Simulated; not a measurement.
# PbS (Galena, Fm-3m) under uniaxial strain along [110]

Wanted: the shifts of the zone-centre modes of PbS (Galena, Fm-3m) with strain.

Method: DFT LDA, scalar-relativistic, plane waves, PAW; PAW set soft_1.

The database entry behind the starting cell differs from later determinations by our own check (about 0.1 % short), so it need not match the best structure at ambient conditions.

### 1. Starting point

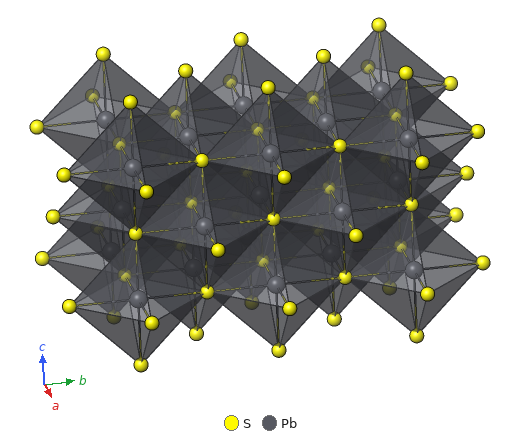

The cell as given, slightly off an axis (sulfur yellow, lead dark grey). 1×2×1 cells are drawn. This picture shows the conventional cell, with its axes. Some periodic images of atoms are drawn too.

### 2. Bringing the structure to rest

Harmonic phonons are second derivatives at a point where the forces vanish, and they are wanted at zero stress, so atoms and cell are relaxed first.

input.yaml

```yaml
crystal:
  lattice:
    - [0.0, 2.96575, 2.96575]
    - [2.96575, 0.0, 2.96575]
    - [2.96575, 2.96575, 0.0]
  atoms:
    - { symbol: S, position: [0.5, 0.5, 0.5] }
    - { symbol: Pb, position: [0.0, 0.0, 0.0] }
kpoints:
  mp_grid: { grid: [10, 10, 10] }
hamiltonian:
  xc: lda
  pseudopotentials: { kind: paw, paw: { folder: soft_1 }, xc_functional: pbe }
scf:
  occupations: { method: gaussian, width: 0.01 }
output:
  forces: true
  stress: true
  eigenvalues: true
relax:
  adjacent_minimum: "off"
  f_tol: 0.005
  max_steps: 80
  cell: { stress_tol: 0.05 }
```

Started as:

```bash
$ dft run input.yaml --threads 4 --pin off --max-ram 10240MiB --backend cpu --events-out ev --progress --plain --runs-dir out
```

Numbers of over 12 decimals in the logs are rounded to 6 here.

Output:

```text
Engine: dft, x86_64-unknown-linux-gnu
Pseudopotentials: kind: paw
Pseudopotential: S, paw, valence charge 6, recommended cutoff 420 eV (normal), soft_1/S.paw
Pseudopotential: Pb, paw, valence charge 14, recommended cutoff 420 eV (normal), soft_1/Pb.paw
Functional definition: SPW92
  exchange = slater_x
  correlation = pw_c
Crystal: 2 atoms, lattice volume = 52.172 Å³
Basis set: ecut = 420 eV, 965 PW (Γ)
Bands: 14, of which v1, the nominal top of the filled ones, is band 10 counted from 1 (9 counted from 0)
Symmetry: 48 space group operations
Space group: Fm-3m (ITA 225), of the structure as read, at distance tolerance 3.7e-5 Å
k-points: 47 of 1000
Non-local potential: S, projectors of the file, l = 0: 2, l = 1: 2, l = 2: 1
Non-local potential: Pb, projectors of the file, l = 0: 2, l = 1: 2, l = 2: 2, l = 3: 1
PAW form: soft (Blöchl's): semilocal exchange-correlation on the pseudo side does not see the compensation charge
PAW frozen core: S, regenerated for the run's functional, and the local potential with it (the file was generated under x = pbe(κ = 0.804, μ = 0.219515), c = pbe(β = 0.066725))
PAW frozen core: Pb, regenerated for the run's functional, and the local potential with it (the file was generated under x = pbe(κ = 0.804, μ = 0.219515), c = pbe(β = 0.066725))
PAW one-centre angular grid: S, 110 points (default); XC on 64 Gauss nodes
PAW one-centre angular grid: Pb, 590 points (default); XC on 64 Gauss nodes
Initial density: superposition of atomic densities (chi_scale 0.1, normalization cell, long waves kept (reshape's long-wave potential 0.00 eV rms))
Initial wavefunctions: pseudopotential atomic-orbital guess
Functional: x = slater, c = lda
SCF iter   1: F=—  HF=-12474.975595 eV  |F-HF|=—  |Δ(HF+E_count)|=         —  Δρ=2.79e-2  dr2=8.97e-1  ethr=3.10e-3  ⟨swp⟩=7.2  Hψ=4346  notcnv=0
preconditioner: auto → none  [insulator: Δε(μ)=0.628 eV  Ē_g=15.192 eV  σ=0.010 eV  W_gap=1.00  n_scr=14 (ndim 8)  ℏωp=23.0 eV  f_vac=0.000  D(μ)=0.00/eV (n_scr^D=0)  ε∞_Penn≈3.3]
SCF iter   2: F=—  HF=-12474.759611 eV  |F-HF|=—  |Δ(HF+E_count)|=   2.16e-1  Δρ=1.14e-2  dr2=1.31e-1  ethr=3.10e-3  ⟨swp⟩=2.2  Hψ=1220  notcnv=0
SCF iter   3: F=—  HF=-12474.724365 eV  |F-HF|=—  |Δ(HF+E_count)|=   3.52e-2  Δρ=1.66e-3  dr2=1.09e-3  ethr=6.57e-4  ⟨swp⟩=2.7  Hψ=1004  notcnv=0
SCF iter   4: F=—  HF=-12474.724241 eV  |F-HF|=—  |Δ(HF+E_count)|=   1.24e-4  Δρ=4.28e-4  dr2=5.24e-5  ethr=5.46e-6  ⟨swp⟩=2.6  Hψ=1703  notcnv=0
SCF iter   5: F=—  HF=-12474.724226 eV  |F-HF|=—  |Δ(HF+E_count)|=   1.49e-5  Δρ=1.01e-4  dr2=1.64e-6  ethr=2.62e-7  ⟨swp⟩=2.1  Hψ=1057  notcnv=0
SCF iter   6: F=-12474.724226 eV  HF=-12474.724226 eV  |F-HF|=4.01e-8  |Δ(HF+E_count)|=   3.07e-7  Δρ=6.73e-6  dr2=3.89e-8  ethr=5.00e-10  ⟨swp⟩=7.9  Hψ=3586  notcnv=0
SCF 1 converged in 6 iterations: F = -12474.724226 eV  dr2 = 3.89e-8
  greatest PAW one-centre occupation: 0.982 electrons in one spin orbital (limit 2), on the Pb atom at site 1 (counted from 0), in its partial waves of l = 2
relax step   1: F+E_penalty+E_count = -12474.72422607 eV  Δ(F+E_penalty+E_count) = +0.000e0 eV  max|allowed force component| = 3.780e-30 eV/Å  Δτ_max = 0.0000 Å  P = -2.577 GPa  Ω = 52.172 Å³  (6 SCF iters, dr2 threshold 1.00e-7 eV, accepted)
Crystal: 2 atoms, lattice volume = 48.569 Å³
Basis set: ecut = 420 eV, 941 PW (Γ)
Initial density: handed on by an earlier stage of this run
Initial wavefunctions: those handed on with the density
iter 1 solved again at ethr=9.21e-6 eV; its pass at ethr=3.10e-3 eV (dr2=1.84e-3 eV) is discarded
SCF iter   1: F=—  HF=-12474.735927 eV  |F-HF|=—  |Δ(HF+E_count)|=         —  Δρ=1.68e-3  dr2=1.62e-3  ethr=9.21e-6  ⟨swp⟩=3.1  Hψ=5882  notcnv=0
preconditioner: auto → none  [insulator: Δε(μ)=0.029 eV  Ē_g=15.556 eV  σ=0.010 eV  W_gap=0.96  n_scr=14 (ndim 8)  ℏωp=23.8 eV  f_vac=0.000  D(μ)=0.10/eV (n_scr^D=0)  ε∞_Penn≈3.3]
SCF iter   2: F=—  HF=-12474.735618 eV  |F-HF|=—  |Δ(HF+E_count)|=   3.09e-4  Δρ=7.56e-4  dr2=2.88e-4  ethr=8.09e-6  ⟨swp⟩=1.3  Hψ=687  notcnv=0
SCF iter   3: F=—  HF=-12474.735588 eV  |F-HF|=—  |Δ(HF+E_count)|=   3.05e-5  Δρ=1.20e-4  dr2=4.38e-6  ethr=1.44e-6  ⟨swp⟩=2.4  Hψ=867  notcnv=0
SCF iter   4: F=—  HF=-12474.735591 eV  |F-HF|=—  |Δ(HF+E_count)|=   3.35e-6  Δρ=2.47e-5  dr2=1.74e-7  ethr=2.19e-8  ⟨swp⟩=2.0  Hψ=1114  notcnv=0
iter 5 did not close the SCF: its close was put off for the readings that it lacked (scf_convergence_deferred on its scf_iter line)
SCF iter   5: F=-12474.735591 eV  HF=-12474.735591 eV  |F-HF|=8.80e-10  |Δ(HF+E_count)|=   4.37e-8  Δρ=6.44e-6  dr2=7.56e-9  ethr=8.71e-10  ⟨swp⟩=2.0  Hψ=1118  notcnv=0
SCF iter   6: F=-12474.735591 eV  HF=-12474.735591 eV  |F-HF|=1.18e-10  |Δ(HF+E_count)|=  1.09e-10  Δρ=8.53e-7  dr2=2.12e-10  ethr=3.78e-11  ⟨swp⟩=2.0  Hψ=2046  notcnv=0
SCF 2 converged in 6 iterations: F = -12474.735591 eV  dr2 = 2.12e-10
relax step   2: F+E_penalty+E_count = -12474.73559121 eV  Δ(F+E_penalty+E_count) = -1.137e-2 eV  max|allowed force component| = 1.052e-30 eV/Å  Δτ_max = 0.0000 Å  P = +1.836 GPa  Ω = 48.569 Å³  energy of the carried Pulay correction = +7.280e-4 eV  (6 SCF iters, dr2 threshold 2.00e-7 eV, accepted)
Crystal: 2 atoms, lattice volume = 50.006 Å³
iter 1 solved again at ethr=1.64e-6 eV; its pass at ethr=3.10e-3 eV (dr2=3.27e-4 eV) is discarded
SCF iter   1: F=—  HF=-12474.743195 eV  |F-HF|=—  |Δ(HF+E_count)|=         —  Δρ=6.57e-4  dr2=2.36e-4  ethr=1.64e-6  ⟨swp⟩=3.1  Hψ=5608  notcnv=0
preconditioner: auto → none  [insulator: Δε(μ)=0.073 eV  Ē_g=15.441 eV  σ=0.010 eV  W_gap=1.00  n_scr=14 (ndim 8)  ℏωp=23.5 eV  f_vac=0.000  D(μ)=0.00/eV (n_scr^D=0)  ε∞_Penn≈3.3]
SCF iter   2: F=—  HF=-12474.743169 eV  |F-HF|=—  |Δ(HF+E_count)|=   2.69e-5  Δρ=3.12e-4  dr2=4.83e-5  ethr=1.18e-6  ⟨swp⟩=1.0  Hψ=658  notcnv=0
SCF iter   3: F=—  HF=-12474.743166 eV  |F-HF|=—  |Δ(HF+E_count)|=   2.87e-6  Δρ=4.22e-5  dr2=3.83e-7  ethr=2.41e-7  ⟨swp⟩=2.6  Hψ=849  notcnv=0
iter 4 did not close the SCF: its close was put off for the readings that it lacked (scf_convergence_deferred on its scf_iter line)
SCF iter   4: F=-12474.743166 eV  HF=-12474.743166 eV  |F-HF|=2.46e-8  |Δ(HF+E_count)|=   1.22e-7  Δρ=6.60e-6  dr2=2.10e-8  ethr=1.91e-9  ⟨swp⟩=2.1  Hψ=1106  notcnv=0
iter 5 did not close the SCF: its close was put off for the readings that it lacked (scf_convergence_deferred on its scf_iter line)
SCF iter   5: F=-12474.743166 eV  HF=-12474.743166 eV  |F-HF|=7.95e-10  |Δ(HF+E_count)|=   1.16e-8  Δρ=2.22e-6  dr2=1.34e-9  ethr=1.05e-10  ⟨swp⟩=2.0  Hψ=1128  notcnv=0
SCF iter   6: F=-12474.743166 eV  HF=-12474.743166 eV  |F-HF|=2.00e-11  |Δ(HF+E_count)|=  3.80e-10  Δρ=3.42e-7  dr2=3.49e-11  ethr=6.72e-12  ⟨swp⟩=2.0  Hψ=2019  notcnv=0
SCF 3 converged in 6 iterations: F = -12474.743166 eV  dr2 = 3.49e-11
relax step   3: F+E_penalty+E_count = -12474.74316587 eV  Δ(F+E_penalty+E_count) = -7.575e-3 eV  max|allowed force component| = 2.695e-30 eV/Å  Δτ_max = 0.0000 Å  P = -0.065 GPa  Ω = 50.006 Å³  energy of the carried Pulay correction = +4.315e-4 eV  (6 SCF iters, dr2 threshold 2.00e-7 eV, accepted)
[...]
relax step   4: F+E_penalty+E_count = -12474.74318646 eV  Δ(F+E_penalty+E_count) = -2.059e-5 eV  max|allowed force component| = 1.874e-29 eV/Å  Δτ_max = 0.0000 Å  P = +0.001 GPa  Ω = 49.955 Å³  energy of the carried Pulay correction = +4.418e-4 eV  (6 SCF iters, dr2 threshold 1.07e-8 eV, accepted)
Initial wavefunctions: pseudopotential atomic-orbital guess (no wavefunctions were taken with the density)
iter 1 solved again at ethr=3.15e-7 eV; its pass at ethr=3.10e-3 eV (dr2=6.30e-5 eV) is discarded
SCF iter   1: F=—  HF=-12474.742770 eV  |F-HF|=—  |Δ(HF+E_count)|=         —  Δρ=6.70e-5  dr2=3.45e-7  ethr=3.15e-7  ⟨swp⟩=4.2  Hψ=6619  notcnv=0
preconditioner: auto → none  [insulator: Δε(μ)=0.072 eV  Ē_g=15.448 eV  σ=0.010 eV  W_gap=1.00  n_scr=14 (ndim 8)  ℏωp=23.5 eV  f_vac=0.000  D(μ)=0.00/eV (n_scr^D=0)  ε∞_Penn≈3.3]
SCF iter   2: F=—  HF=-12474.742767 eV  |F-HF|=—  |Δ(HF+E_count)|=   3.58e-6  Δρ=3.15e-5  dr2=6.42e-8  ethr=1.72e-9  ⟨swp⟩=2.2  Hψ=1091  notcnv=0
SCF iter   3: F=—  HF=-12474.742767 eV  |F-HF|=—  |Δ(HF+E_count)|=   3.48e-8  Δρ=5.79e-6  dr2=2.28e-9  ethr=3.21e-10  ⟨swp⟩=1.2  Hψ=675  notcnv=0
SCF iter   4: F=—  HF=-12474.742767 eV  |F-HF|=—  |Δ(HF+E_count)|=   1.22e-9  Δρ=3.54e-7  dr2=3.30e-11  ethr=1.14e-11  ⟨swp⟩=2.7  Hψ=1174  notcnv=0
iter 5 did not close the SCF: its close was put off for the readings that it lacked (scf_convergence_deferred on its scf_iter line)
SCF iter   5: F=-12474.742767 eV  HF=-12474.742767 eV  |F-HF|=0.00e0  |Δ(HF+E_count)|=  1.09e-11  Δρ=5.06e-8  dr2=1.43e-12  ethr=1.00e-12  ⟨swp⟩=1.1  Hψ=667  notcnv=0
SCF iter   6: F=-12474.742767 eV  HF=-12474.742767 eV  |F-HF|=1.82e-12  |Δ(HF+E_count)|=  1.82e-12  Δρ=1.78e-8  dr2=2.03e-13  ethr=1.00e-12  ⟨swp⟩=5.0  Hψ=2770  notcnv=0
SCF 5 converged in 6 iterations: F = -12474.742767 eV  dr2 = 2.03e-13
relax step   5: F+E_penalty+E_count = -12474.74276666 eV  Δ(F+E_penalty+E_count) = +4.198e-4 eV  max|allowed force component| = 1.295e-29 eV/Å  Δτ_max = 0.0000 Å  P = -0.003 GPa  Ω = 49.955 Å³  stress off target by 3.25e-3 GPa  SCF on the basis re-selected at this cell (its energy is not comparable with the rows above)  (6 SCF iters)
basis re-selected at this cell: Δ(F+E_penalty+E_count) = +4.198e-4 eV, ΔP = -0.004 GPa vs the last step (what re-selecting the basis moved, of the pressure what is left beyond the Pulay correction that the steps carried, after the strain that the cell walked since its last selection, with what the two solves' SCF thresholds leave and, on support functions, any second-order correction that the steps lacked; it is no m [...]
SCF converged after 6 iterations
Free energy (F): -12474.742767 eV
Harris-Foulkes:  -12474.742767 eV  (|F-HF|=1.82e-12)
Internal energy: -12474.742767 eV  (E = F + TS)
E sigma→0 (E₀):  -12474.742767 eV
Fermi energy:    9.020118 eV
--- Per-component energies (eV) ---
  E_band       = -47.221077
  E_kinetic    = 398.735566
  E_local      = -1161.229287  (includes V_loc(G=0)·N_el)
  E_nonlocal   = 344.925863
  E_hartree    = 435.649793
  E_xc         = -293.763585
  E_vxc        = -223.145771  (∫ρ·V_xc dr)
  E_paw        = -10663.723827  (= ΣΔE_a)
  E_vpaw       = -277.807040  (= ΣTr[D̂ρ^β])
  E_aug_tail   = -0.000007  (compensation charges beyond the density's cutoff)
  E_ewald      = -1535.412857
  E_core_change = 0.075574  (= ΣΔE_core)
  E_smearing   = -0.000000  (= −TS)
  E_closure    = -0.000000  (closes the sum)
  Σ components = -12474.742767   (vs F -12474.742767, Δ=0.00e0)
--- Forces (eV/Å), atoms counted from 1 ---
  atom   1  S     -0.00000000     0.00000000    -0.00000000
  atom   2  Pb     0.00000000    -0.00000000    -0.00000000
  max |Σ_I F_I| component: 1.92e-29 eV/Å
--- Stress (GPa, compression-positive) ---
       -0.003249       0.000000      -0.000000
       -0.000000      -0.003249      -0.000000
       -0.000000      -0.000000      -0.003249
  P = ⅓ Tr σ = -0.0032 GPa (-0.032 kbar)
--- Band table (eV; the first three rows and the last of 47) ---
  k-point 0: bands = [... 6 lower, 2.8976, 6.5877, 6.5877, 6.5877, 14.1542, 14.1542, 14.1542, 15.4778]
  k-point 1: bands = [... 6 lower, 2.5500, 6.6178, 6.6178, 6.8512, 13.1976, 13.5552, 13.5552, 15.4597]
  k-point 2: bands = [... 6 lower, 1.7491, 6.7057, 6.7057, 7.4063, 11.7931, 12.5181, 12.5181, 15.4660]
  k-point 46: bands = [... 6 lower, 0.7649, 3.8822, 4.4495, 7.4867, 11.4212, 13.2152, 13.8316, 16.2788]
--- Relaxed structure (4 steps of the walk, 4 accepted, 1 SCFs on fresh bases) ---
  F+E_penalty+E_count = -12474.74276666 eV   max|allowed force component| = 1.295e-29 eV/Å   (the final SCF, on the basis selected at the relaxed cell)
  cell:  # Å, volume = 49.9553 Å³
    - [0, 2.923147, 2.923147]
    - [2.923147, 0, 2.923147]
    - [2.923147, 2.923147, 0]
  atoms:
    - { symbol: S, position: [0.500000, 0.500000, 0.500000] }
    - { symbol: Pb, position: [0, 0, 0] }
```

The job ended after 2.4 s (4 threads of Intel Xeon Platinum 8488C (Sapphire Rapids), shared host; peak memory 0.41 GiB; 7.7 s of CPU time).

The steps of the relaxation:

```
step  energy less that of the first step (eV)  largest force component (eV/Å)  pressure (GPa)  volume (Å³)
   1                                   0.0000                          0.0000           -2.58        52.17
   2                                  -0.0114                          0.0000            1.84        48.57
   3                                  -0.0189                          0.0000           -0.07        50.01
   4                                  -0.0190                          0.0000            0.00        49.96
  5*                                  -0.0185                          0.0000            0.00        49.96
```

Relaxation steps marked * repeat the geometry before them on a plane-wave basis chosen anew for their cell, so energy and pressure can jump there.

The run keeps the 48 symmetry operations that it works with, so distortions that break them were not tested.

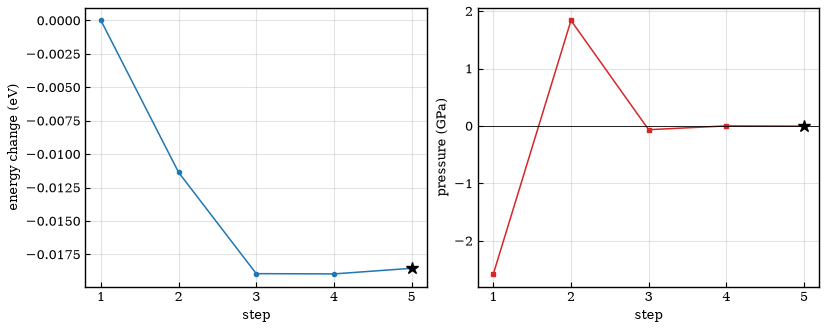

Energy and pressure along the relaxation. Stars mark steps on a basis chosen anew.

```
conventional cell, symmetrised  before  after  change
                         a (Å)   5.931  5.846  -1.4 %
                         b (Å)   5.931  5.846  -1.4 %
                         c (Å)   5.931  5.846  -1.4 %
              volume (Å³/atom)   26.09  24.98  -4.2 %
```

The relaxed structure:

```
S Pb
1.0
     0.00000    2.92315    2.92315
     2.92315    0.00000    2.92315
     2.92315    2.92315    0.00000
S Pb
1 1
Direct
  0.50000 0.50000 0.50000
  0.00000 0.00000 0.00000
```

This step gave:

| Property | Result |
| --- | --- |
| pressure | -0.003249 GPa |
| volume per atom | 24.98 Å³ |
| gap on the k-mesh | 0.07230 eV |

In this step the volume went from 26.09 to 24.98 Å³/atom.

### 3. Tight relaxation

Phonons need small forces and stress, so the relaxation is finished with tight tolerances on 12×12×12 k points.

input.yaml, the sections that differ from step 2:

```yaml
crystal:
  lattice:
    - [0.0, 2.9231465217, 2.9231465217]
    - [2.9231465217, 0.0, 2.9231465217]
    - [2.9231465217, 2.9231465217, 0.0]
  atoms:
    - { symbol: S, position: [0.5, 0.5, 0.5] }
    - { symbol: Pb, position: [0.0, 0.0, 0.0] }
kpoints:
  mp_grid: { grid: [12, 12, 12] }
relax:
  adjacent_minimum: "off"
  f_tol: 0.001
  max_steps: 60
  cell: { stress_tol: 0.01 }
# hamiltonian, scf, output: as in step 2
```

Output:

```text
[...]
Crystal: 2 atoms, lattice volume = 49.955 Å³
Basis set: ecut = 420 eV, 941 PW (Γ)
Bands: 14, of which v1, the nominal top of the filled ones, is band 10 counted from 1 (9 counted from 0)
Symmetry: 48 space group operations
[...]
k-points: 72 of 1728
[...]
k-point 71: bands = [... 6 lower, 0.7003, 4.1554, 4.1554, 7.8581, 10.9790, 13.5209, 13.5209, 17.0726]
--- Relaxed structure (1 steps of the walk, 1 accepted, 1 SCFs on fresh bases) ---
[...]
cell:  # Å, volume = 49.9553 Å³
    - [0.0, 2.9231465217, 2.9231465217]
    - [2.9231465217, 0.0, 2.9231465217]
    - [2.9231465217, 2.9231465217, 0.0]
  atoms:
    - { symbol: S, position: [0.5, 0.5, 0.5] }
    - { symbol: Pb, position: [0.0, 0.0, 0.0] }
[key lines of the parts left out:]
SCF converged after 9 iterations
Free energy (F): -12474.742618 eV
Fermi energy:    9.020206 eV
P = ⅓ Tr σ = -0.0018 GPa (-0.018 kbar)
```

It took 1.4 s on 4 threads; peak memory 0.42 GiB.

Little changed from the start: no atom moved by 0.005 Å and no cell edge by 0.1 %.

This step gave:

- pressure: -0.001839 GPa
- gap on the k-mesh: 0.07218 eV

The forces vanish by symmetry and the pressure is -0.002 GPa, within the tolerances set. The cell now holds 24.98 Å³/atom.

### 4. Zone-centre response at rest

Phonons follow from the second derivative of the energy, found here by linear response.

The modes at rest are the reference of the series.

Edit input.yaml of step 3 so:

```diff
@@ -16,9 +16,4 @@
 output:
-  forces: true
-  stress: true
   eigenvalues: true
-relax:
-  adjacent_minimum: "off"
-  f_tol: 0.001
-  max_steps: 60
-  cell: { stress_tol: 0.01 }
+phonons:
+  method: dfpt
```

Output:

```text
[...]
Crystal: 2 atoms, lattice volume = 49.955 Å³
Basis set: ecut = 420 eV, 941 PW (Γ), exchange–correlation on 60×60×60 points (8 copies of the dense FFT grid, shifted against one another)
Bands: 14, of which v1, the nominal top of the filled ones, is band 10 counted from 1 (9 counted from 0)
Symmetry: 48 space group operations
k-points: 163 of 1728 (irreducible under 8 space group operations, time reversal used)
[...]
SCF iter   1: F=—  HF=-12474.979133 eV  |F-HF|=—  |Δ(HF+E_count)|=         —  Δρ=2.79e-2  dr2=8.29e-1  ethr=3.10e-3  ⟨swp⟩=7.3  Hψ=15214  notcnv=0
[...]
SCF iter   8: F=-12474.742619 eV  HF=-12474.742619 eV  |F-HF|=9.09e-12  |Δ(HF+E_count)|=  6.00e-11  Δρ=1.02e-7  dr2=5.78e-12  ethr=1.00e-12  ⟨swp⟩=7.6  Hψ=12152  notcnv=0
SCF 1 converged in 8 iterations: F = -12474.742619 eV  dr2 = 5.78e-12
[...]
DFPT response loops at Γ: preconditioner auto → none (the input reference at scf.mixing.eps_inf says where Resta's filter doesn't serve); β = 0.50; Broyden in place of MSR1
SCF converged after 8 iterations
Free energy (F): -12474.742619 eV
[...]
Internal energy: -12474.742619 eV  (E = F + TS)
E sigma→0 (E₀):  -12474.742619 eV
Fermi energy:    9.020207 eV
[...]
--- Band table (eV; the first three rows and the last of 163) ---
  k-point 0: bands = [... 6 lower, 2.8976, 6.5880, 6.5880, 6.5880, 14.1541, 14.1541, 14.1541, 15.4778]
  k-point 1: bands = [... 6 lower, 2.6502, 6.6089, 6.6089, 6.7769, 13.4290, 13.7115, 13.7115, 15.4758]
  k-point 2: bands = [... 6 lower, 2.0431, 6.6706, 6.6706, 7.2108, 12.2474, 12.8665, 12.8665, 15.4276]
  k-point 162: bands = [... 6 lower, 0.7003, 4.1554, 4.1554, 7.8581, 10.9790, 13.5209, 13.5209, 17.0726]
--- Phonons (Γ-DFPT): 2 representative perturbations + reference, on 163 of 1728 k-points (Σ response iterations 6) ---
  k mesh reduced under 8 symmetry operations, with k and −k counted as one. Each operation leaves every solved perturbation unchanged. A smaller set is not used because it would not reduce the number of displacements times k-points to solve
  ASR residual: 1.595e-4 → 0.000e0 eV/Å²; symmetrization residual: 7.467e-6 eV/Å²
  ASR residual per site (eV/Å²): 2.60e-5 1.59e-4
  Γ frequencies (cm⁻¹): 0.00 0.00 0.00 62.00 62.00 62.00
  non-analytic LO–TO correction: not included (Born effective charges unavailable; polar crystals: no LO–TO splitting at Γ)
```

Wall time 5.3 s (4 threads); peak memory 0.65 GiB; 19 s of CPU time.

In the SCF lines HF is the Harris–Foulkes energy and dr2 the Hartree energy of the density residual, in eV; the loop may stop once dr2 is under the threshold and the program's other checks hold. Hψ counts applications of the Hamiltonian.

This step gave:

```
sum-rule residual before enforcement                    : 1.59e-4 eV/Å²
point group                                             : m-3m
highest optical mode at the zone centre (no LO-TO term) : 62 cm⁻¹
lowest optical zone-centre mode                         : 62 cm⁻¹
```

Without the LO-TO term. Patterns of degenerate modes are one choice out of their space. The modes at Γ (shares of kinetic energy by element, %):

```
mode  frequency (cm⁻¹)  symmetry  S %  Pb %
   1               0.0  acoustic   13    87
   2               0.0  acoustic   13    87
   3               0.0  acoustic   13    87
   4              62.0       T1u   87    13
   5              62.0       T1u   87    13
   6              62.0       T1u   87    13
```

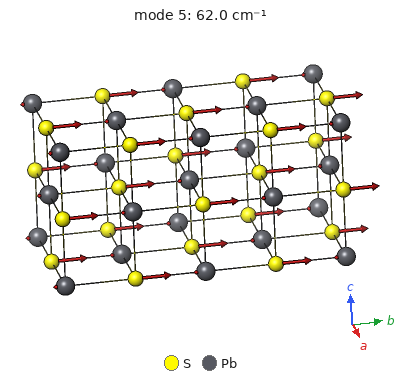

Displacement patterns of mode 5 at Γ; arrows are exaggerated. 1×2×1 conventional cells are drawn. Some periodic images of atoms are drawn too.

Before it was imposed, the acoustic sum rule was missed by 1.6e-4 eV/Å². Small misses are needed for a sound result but don't prove that mesh and cutoff are converged. The lowest optical mode is real, 62.0 cm⁻¹.

(Part 1 of 2 ends here.)

[Logs are printed without paths, hosts, clocks, repeated set-up lines and the standing remarks that a program may print on its own settings, such as how far it seeks lower states.]

[Hosts, paths, dates, database ids (printed as entryN), source tags and the programs' standing remarks are cut or masked in the printed files.]
